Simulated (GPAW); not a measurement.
# Quasiparticle gap of SiC (P6_3mc) in GPAW, part 2 of 2

Aim: the G0W0 gap of SiC (P6_3mc) on PBE, step by step.

GPAW 26.7.0; PBE and many-body steps on it, plane waves. Known limits of the many-body steps: not at the basis limit; coarse k mesh.

So far. Step 3 (Bands along the symmetry lines): The gap is 2.219 eV, −0.114 eV from the run before at this level. Step 4 (Empty states on the mesh, 3×3×2 mesh, 287 bands): On this mesh the gap is 3.003 eV. The earlier step found 2.333 eV, so this mesh misses an edge.

### 5. Screening and self-energy, 3×3×2 mesh, 129 bands, screening to 78 eV

Now the one-shot GW correction: screening in the RPA, then the self-energy of the levels asked for.

This step: G0W0 on PBE, plane waves, PAW.

run.py

```python
import json
import numpy as np
from gpaw.mpi import world
from gpaw.response.g0w0 import G0W0

gw = G0W0('full.gpw',
    filename='gw',
    kpts=[0, 2],
    bands=(14, 18),
    ecut=78,
    nbands=129,
    integrate_gamma='WS',
    ppa=True)
gw.calculate()
res = {mode: {k: v for k, v in r.items() if k != 'sigma_eskwn'}
       for mode, r in gw.all_results.items()}

if world.rank == 0:
    with open('result.json', 'w') as f:
        json.dump(res, f, default=lambda x: x.tolist())
```

The run is started by

```
mpirun -n 4 gpaw python run.py
```

Numbers of over 12 decimals in the logs are rounded to 6 here.

Log:

```text
Using integrator: PointIntegrator
FrequencyGridDescriptor(from 0.000+0.000j to 0.000+27.211j eV, 2 points)
Nonperiodic BCs:  [False False False]
Using integrator: PointIntegrator
FrequencyGridDescriptor(from 0.000+0.000j to 0.000+27.211j eV, 2 points)
Nonperiodic BCs:  [False False False]
  ___  _ _ _
 |   || | | |
 | | || | | |
 |__ ||_____|
 |___|

BZ k-points: Symmetries present (total): 6

  [... matrices ...]
18 k-points: 3 x 3 x 2 Monkhorst-Pack grid + [0.000000,0.000000,1/4]
6 k-points in the irreducible part of the Brillouin zone
       k-points in crystal coordinates                weights
   0:     0.00000000    0.00000000    0.00000000          1/18
   1:     0.00000000    0.00000000    0.50000000          1/18
   2:     0.33333333    0.00000000    0.00000000          6/18
   3:     0.33333333    0.00000000    0.50000000          6/18
   4:     0.33333333    0.33333333    0.00000000          2/18
   5:     0.33333333    0.33333333    0.50000000          2/18

Distributing spins, k-points and bands (1 x 2 x 4) over 4 processes
Number of blocks: 1

Quasi particle states:
k-points (IBZ indices): [0, 2]
Band range: (14, 18)
  [... matrices ...]
Computational parameters:
Plane wave cut-off: 78 eV
Number of bands: 129
Coulomb cutoff: None
Broadening: 0.1 eV

fxc modes: GW
Kernel: RPA
Using Godby-Needs plasmon-pole approximation:
  Fitting energy: i*E0, E0 = 1.000 Hartree
Summing all q:

Calculating screened Coulomb potential
No Coulomb truncation
FrequencyGridDescriptor(from 0.000+0.000j to 0.000+27.211j eV, 2 points)
Removing empty qpoint cache files...

Calculating chi0 body with:
    Ground state adapter containing:
    Number of spins: 1
    Number of kpoints: 18
    Number of irreducible kpoints: 6
    Number of completely occupied states: 16
    Number of partially occupied states: 16
    Occupied states memory: 4.74609375 M / cpu

    Linear response parametrization:
    q_c: [0.0, 0.0, 0.0]
    Number of frequency points: 2
    Planewave cutoff: 78.0
    Number of bands: 129
    Number of planewaves: 135
    Broadening (eta): 1e-06
    comm.size: 4
    kncomm.size: 4
    blockcomm.size: 1

    Memory estimate of potentially large arrays:
        chi0_wGG: 0.556183 M / cpu
Integrating chi0 body.

Symmetries of q_c:
    Direct symmetries (Uq -> q): 6
    Indirect symmetries (TUq -> q): 6
In total 12 allowed symmetries.

  [... matrices ...]
6 groups of equivalent kpoints. 66.666667% reduction.

Integral kind: response function
Integrating chi0 head and wings.

Symmetries of q_c:
    Direct symmetries (Uq -> q): 6
    Indirect symmetries (TUq -> q): 6
In total 12 allowed symmetries.

  [... matrices ...]
6 groups of equivalent kpoints. 66.666667% reduction.

Integral kind: response function wings

Calculating chi0 body with:
    Ground state adapter containing:
    Number of spins: 1
    Number of kpoints: 18
    Number of irreducible kpoints: 6
    Number of completely occupied states: 16
    Number of partially occupied states: 16
    Occupied states memory: 4.74609375 M / cpu

[... the further q-points ...]

Results:
f:      Occupation numbers
eps:     KS-eigenvalues [eV]
vxc:     KS vxc [eV]
exx:     Exact exchange [eV]
sigma:   Self-energies [eV]
dsigma:  Self-energy derivatives
Z:       Renormalization factors
qp:      QP-energies [eV]

k-point 0 (0): (0.000, 0.000, 0.000)                GW
band       f     eps     vxc     exx   sigma  dsigma       Z      qp
                                                                   GW
  14   1.000   8.354 -15.781 -18.689   2.735  -0.248   0.802   8.215
  15   1.000   8.354 -15.780 -18.689   2.735  -0.248   0.802   8.215
  16   0.000  13.470 -14.475  -8.809  -4.563  -0.231   0.812  14.366
  17   0.000  14.053 -14.449  -8.646  -4.667  -0.233   0.811  14.974

k-point 1 (2): (0.333, 0.000, 0.000)                GW
band       f     eps     vxc     exx   sigma  dsigma       Z      qp
                                                                   GW
  14   1.000   6.982 -15.170 -18.000   2.544  -0.247   0.802   6.753
  15   1.000   7.509 -15.696 -18.854   2.863  -0.251   0.800   7.273
  16   0.000  11.357 -12.144  -7.271  -4.128  -0.215   0.823  11.970
  17   0.000  11.594 -11.857  -7.022  -4.107  -0.216   0.822  12.193
```

It took 21 s on 4 MPI ranks of Arm Neoverse V1, shared host; peak memory 1.2 GiB; 85 s of CPU time.

This step gave:

- G0W0 gap on the points computed: 3.755 eV
- least direct G0W0 gap on the computed points: 4.697 eV
- Z at the valence top: 0.8016
- Z at the conduction bottom: 0.8230
- starting gap on the mesh: 3.003 eV
- k of the valence top: 0, 0, 0
- k of the conduction bottom: 0.3333, 0, 0

The gap on the mesh goes from 3.00 eV to 3.76 eV, a correction of +0.75 eV. The start differs from the 2.33 eV found before because the two sample other k points.

Limits: finite bands, cutoff and mesh; coarse k mesh. v1 is the top filled band, c1 the lowest empty one. Levels before and after the correction, in eV, zero at the valence-band top of each column:

```tsv
	conduction bottom	valence top
Kohn-Sham	3.00	0.00
G0W0	3.76	0.00
```

```tsv
	level	energy (eV)
Kohn-Sham	Γ v2-v1	0.000
Kohn-Sham	Γ c1	5.116
Kohn-Sham	Γ c2	5.699
Kohn-Sham	(0.333 0 0) v2	-1.373
Kohn-Sham	(0.333 0 0) v1	-0.845
Kohn-Sham	(0.333 0 0) c1	3.003
Kohn-Sham	(0.333 0 0) c2	3.240
G0W0	Γ v2-v1	0.000
G0W0	Γ c1	6.152
G0W0	Γ c2	6.760
G0W0	(0.333 0 0) v2	-1.462
G0W0	(0.333 0 0) v1	-0.941
G0W0	(0.333 0 0) c1	3.755
G0W0	(0.333 0 0) c2	3.979
```

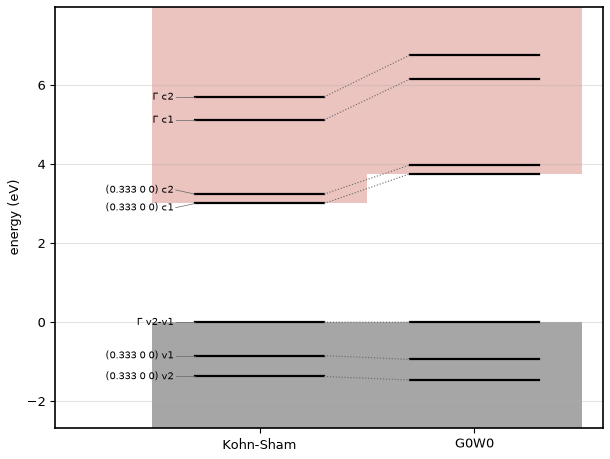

Levels before and after the correction. Shaded: valence and conduction bands.

### 6. Where the time went

Times are wall times on 4 MPI ranks of Arm Neoverse V1, shared host, good to a factor of about two.

```tsv
step	time	share	memory (GiB)
ground state	28 s	18 %	0.79
bands along the symmetry lines	52 s	34 %	0.91
empty states on the mesh	50 s	33 %	2.6
screening and self-energy	21 s	14 %	1.2
```

### 7. Outcome

| Quantity | Value |
| --- | --- |
| PBE gap | 2.22 eV, indirect |
| G0W0 gap on the mesh | 3.76 eV |
| G0W0 gap over the zone (rigid shift) | 2.97 eV |
| GW settings | 3×3×2 mesh, 129 bands, screening to 78 eV, Godby-Needs plasmon pole |
| known limits | not at the basis limit; coarse k mesh |

G0W0 moves the gap on the mesh from 3.00 eV to 3.76 eV (+0.75 eV), with Z of 0.80 and 0.82 at the edges. The mesh misses the band edges by 0.78 eV in all; a rigid shift gives 2.97 eV for the zone. Only 2 of the mesh's irreducible points were corrected, so a valley elsewhere could overtake. Against experiment, by G0W0@PBE: the gap of 2.97 eV lies −0.29 eV from the measured 3.26 eV (kind not stated, quoted 2020); the gap of 2.97 eV lies −0.31 eV from the measured 3.285 eV (kind not stated, quoted 2018); the gap of 2.97 eV lies −0.23 eV from the measured 3.2 eV (kind not stated, quoted 2020). The calculation has static nuclei and no excitons; a measured gap holds zero-point and thermal motion, which mostly lowers it. Bands and cutoff are finite, so the gap is not at the basis limit. The miss can reach some tenths of an eV and take either sign; the mesh is an error of its own. These stock PAW sets were not made for GW. In the G0W0 run levels were corrected at 2 k points alone, so a gap called «on the mesh» is the least over those, and an edge elsewhere would be missed. A denser mesh or path gives a starting gap of 2.22 eV: the GW mesh misses a band edge, so its gaps are not the fundamental one. The 3×3×2 mesh is coarse for this cell, which bears on the long-range parts of exchange and screening.

[Paths, hosts, dates, memory and timing lines, banners, echoed tables and standing remarks are left out of the program output.]

[Logs are printed without paths, hosts, clocks, repeated set-up lines and the standing remarks that a program may print on its own settings, such as how far it seeks lower states.]

[Runs of the session that timed out or met a known fault of the program may be left out.]

[Hosts, paths, dates, database ids (printed as entryN), source tags and the programs' standing remarks are cut or masked in the printed files.]
